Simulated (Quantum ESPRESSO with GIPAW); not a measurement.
# Chemical-shift anisotropy of ¹⁵N in RbNH₂

RbNH₂, monoclinic, space group P2₁/m (No. 11). The magnetic shielding tensors come from a GIPAW calculation (PBE, Quantum ESPRESSO), after the atoms had been relaxed in the given cell. The plot shows what the N site would give in a powder that doesn't spin, from the shielding tensor alone; couplings to other nuclei are left out, and 0.50 ppm of broadening is added. No reference line is used, so all values count from the isotropic shift.

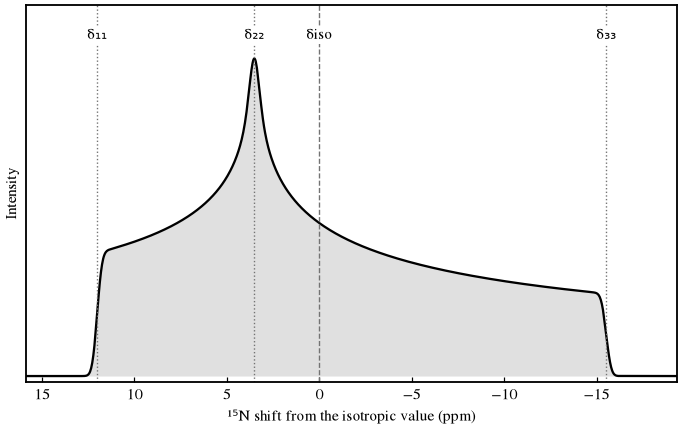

Each N atom has two H at 1.03 Å. The pattern begins at δ₁₁ = 12.0 ppm, peaks at δ₂₂ = 3.5 ppm and ends at δ₃₃ = −15.5 ppm: the shifts with the field along each of the tensor's own axes. The span is 27.5 ppm. Fast spinning at the magic angle would gather all this into one line at zero, the mean of the three. The structure is taken as given: this run doesn't tell whether it is the form that the compound takes at room conditions.

Measured cost of this study's runs, whether or not they are used above (PBE, RbH2N, 8 atoms, k-mesh 4×5×3, cutoff 55 Ry), all on 4 MPI ranks of Arm Neoverse V1, shared host:

| program | run | wall time |
| --- | --- | --- |
| Quantum ESPRESSO's pw.x | SCF | 19 s |
| Quantum ESPRESSO's gipaw.x | NMR shieldings | 3.2 min |

Each time is that of one step. Some steps read the files of earlier runs, which need not all be listed here.

[This study's Quantum ESPRESSO runs used a patched development version (8.0dev).]
